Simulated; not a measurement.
# Energy of W along a strain of the cell

System: W (C2/m, 1 atom in the cell).
Method: DFT LDA, scalar-relativistic, plane waves, PAW, PAW set soft_1, no spin polarisation.

The 7 runs differ only in the geometry, by a strain of the cell at fixed fractional positions. Against run 4, the strain is εxz = 0.02 η and εzz = η. The structure derives from an entry of the Crystallography Open Database.

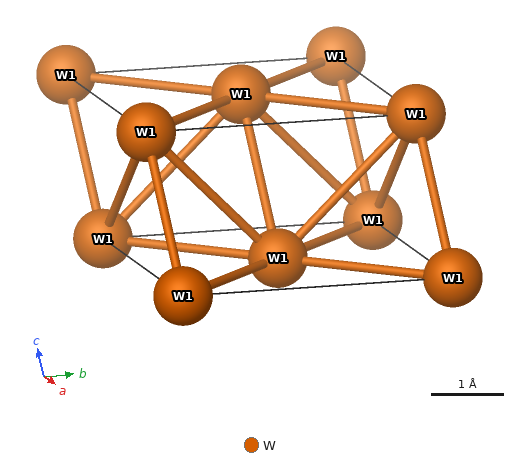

Figure 1. The structure of run 4 (ball-and-stick view of the cell 2 times as large as that of the calculation, set on its symmetry axes, seen slightly off an axis; atoms are numbered from 1 in the order of the input).

### Input of run 4
```yaml
crystal:
  lattice:
    - [-0.0744929544, 1.9864787842, 1.9119858298]
    - [1.9119858298, 0.0, 1.8374928754]
    - [1.9864787842, 1.9864787842, -0.0744929544]
  atoms:
    - { symbol: W, position: [0.0, 0.0, 0.0] }
basis:
  ecutwfc: 420
kpoints:
  mp_grid: { grid: [20, 20, 20] }
hamiltonian:
  xc: lda
  pseudopotentials: { kind: paw, paw: { folder: soft_1 } }
scf:
  occupations: { method: gaussian, width: 0.15 }
output:
  forces: true
  stress: true
  eigenvalues: true
```

Command:
```bash
dft run input.yaml --threads 1 --pin off --max-ram 2048MiB --backend cpu --events-out ev --progress --plain --runs-dir out
```

Run 2 differs from it as follows:
```diff
-    - [-0.0744929544, 1.9864787842, 1.9119858298]
-    - [1.9119858298, 0.0, 1.8374928754]
+    - [-0.0744929544, 1.9864787842, 1.762999921]
+    - [1.9119858298, 0.0, 1.6885069666]
```

### Results, with one run withheld

| run | strain parameter η (%) | free energy per atom, from the lowest run given (meV) | pressure (GPa) |
| --- | --- | --- | --- |
| 1 | −11.7054 | 281.01 | 72.35 |
| 2 | −7.8036 | ? | ? |
| 3 | −3.9018 | 55.63 | 30.60 |
| 4 | 0.0000 | 13.30 | 14.78 |
| 5 | 3.9018 | 0.00 | 1.53 |
| 6 | 15.6072 | 107.94 | −26.08 |
| 7 | 19.5090 | 196.92 | −32.18 |

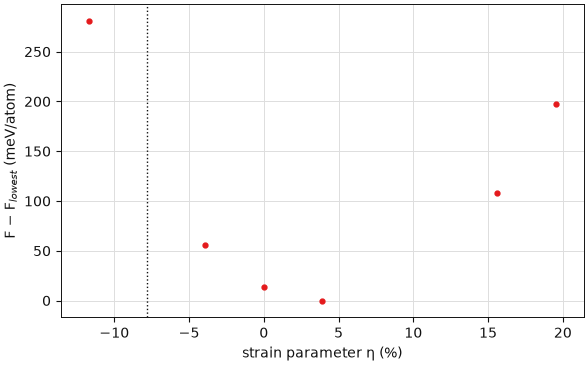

Figure 2. Free energy per atom of the runs given; the dotted line marks run 2.

Fit the runs given and predict run 2.

A cubic polynomial in the coordinate, fitted to the 6 runs given, misses them by at most 5.69 meV per atom. With x = η − 3.9018, it reads F = −4.6028 − 0.035344 x + 0.99141 x² − 0.011106 x³ (meV per atom). At run 2 it gives 149.46 meV per atom, and the run itself gives 139.64. The fit has its minimum at η = 3.9196 %. So low a polynomial doesn't follow these energies more closely.

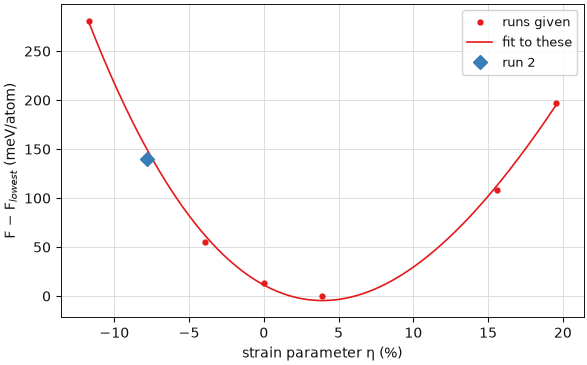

Figure 3. The fit and the withheld run.

### Output, shortened to warnings, some set-up lines, iterations and results (run 2)
```
Warning: [file] the record states the generating functional pbe (its physics header spells it `PBE`), which answers neither for hamiltonian.xc's functional nor for the lda family's — results may be inconsistent (PPs are generated against a specific XC)
Basis set: ecut = 420 eV, 281 PW (Γ)
Symmetry: 4 space group operations
k-points: 2112 of 8000
Initial density: superposition of atomic densities (chi_scale 0.1, normalization cell)
[...]
SCF iter   1: F=—  HF=-10130.228713 eV  |F-HF|=—  |Δ(HF+E_count)|=         —  Δρ=5.76e-2  dr2=3.43e-1  ethr=3.10e-3  ⟨swp⟩=5.0  Hψ=123498  notcnv=0
SCF iter   2: F=—  HF=-10130.088340 eV  |F-HF|=—  |Δ(HF+E_count)|=   1.40e-1  Δρ=2.09e-2  dr2=2.76e-2  ethr=2.45e-3  ⟨swp⟩=2.5  Hψ=51747  notcnv=0  defer=123
SCF iter   3: F=—  HF=-10130.077630 eV  |F-HF|=—  |Δ(HF+E_count)|=   1.07e-2  Δρ=4.70e-3  dr2=9.86e-4  ethr=1.97e-4  ⟨swp⟩=2.2  Hψ=29247  notcnv=0  defer=123
SCF iter   4: F=—  HF=-10130.077197 eV  |F-HF|=—  |Δ(HF+E_count)|=   4.33e-4  Δρ=2.10e-4  dr2=2.60e-6  ethr=7.04e-6  ⟨swp⟩=1.0  Hψ=23253  notcnv=0  defer=123
SCF iter   5: F=—  HF=-10130.077195 eV  |F-HF|=—  |Δ(HF+E_count)|=   1.81e-6  Δρ=5.95e-5  dr2=9.74e-8  ethr=7.14e-10  ⟨swp⟩=7.0  Hψ=119494  notcnv=0
SCF iter   6: F=-10130.077195 eV  HF=-10130.077195 eV  |F-HF|=2.29e-10  |Δ(HF+E_count)|=   4.96e-8  Δρ=4.66e-6  dr2=7.55e-10  ethr=6.96e-10  ⟨swp⟩=3.0  Hψ=75070  notcnv=0
SCF 1 converged in 6 iterations: F = -10130.077195 eV  dr2 = 7.55e-10
SCF converged after 6 iterations
Free energy (F): -10130.077195 eV
Harris-Foulkes:  -10130.077195 eV  (|F-HF|=2.29e-10)
Internal energy: -10130.069261 eV  (E = F + TS)
E sigma→0 (E₀):  -10130.073228 eV
Entropy (-TS):   -0.007934 eV (-7.934 meV/atom)
Fermi energy:    25.430872 eV
--- Per-component energies (eV) ---
  E_band       = -40.365217
  E_kinetic    = 431.172897
  E_local      = -459.637389  (includes V_loc(G=0)·N_el)
  E_nonlocal   = -19.034053
  E_hartree    = 205.710136
  E_xc         = -268.841970
  E_vxc        = -235.248714  (∫ρ·V_xc dr)
  E_paw        = -8325.612802  (= ΣΔE_a)
  E_vpaw       = -169.038015  (= ΣTr[D̂ρ^β])
  E_aug_tail   = 0.000150  (compensation charges beyond the density's cutoff)
  E_ewald      = -1694.109480
  E_core_change = 0.283249  (= ΣΔE_core)
  E_smearing   = -0.007934  (= −TS)
  E_closure    = 0.000000  (closes the sum)
  Σ components = -10130.077195   (vs F -10130.077195, Δ=0.00e0)
--- Forces (eV/Å), atoms counted from 1 ---
  atom   1  W      0.00000000     0.00000000    -0.00000000
  max |Σ_I F_I| component: 7.89e-31 eV/Å
--- Stress (GPa, compression-positive) ---
       59.885180      -0.000000       5.825985
       -0.000000      58.945092      -0.000000
        5.825985      -0.000000      29.775538
  P = ⅓ Tr σ = 49.5353 GPa (495.353 kbar)
```

Warnings of the run: the PAW datasets were made with another functional. Spin–orbit coupling is left out, which matters for W.

Timing: 7 timed runs behind this (LDA single point) took 3.5 to 7.6 s of wall time each (median 6.9 s), on one thread of AMD EPYC 9R45 (Zen 5). The hosts were shared with other jobs. The program was a development build.
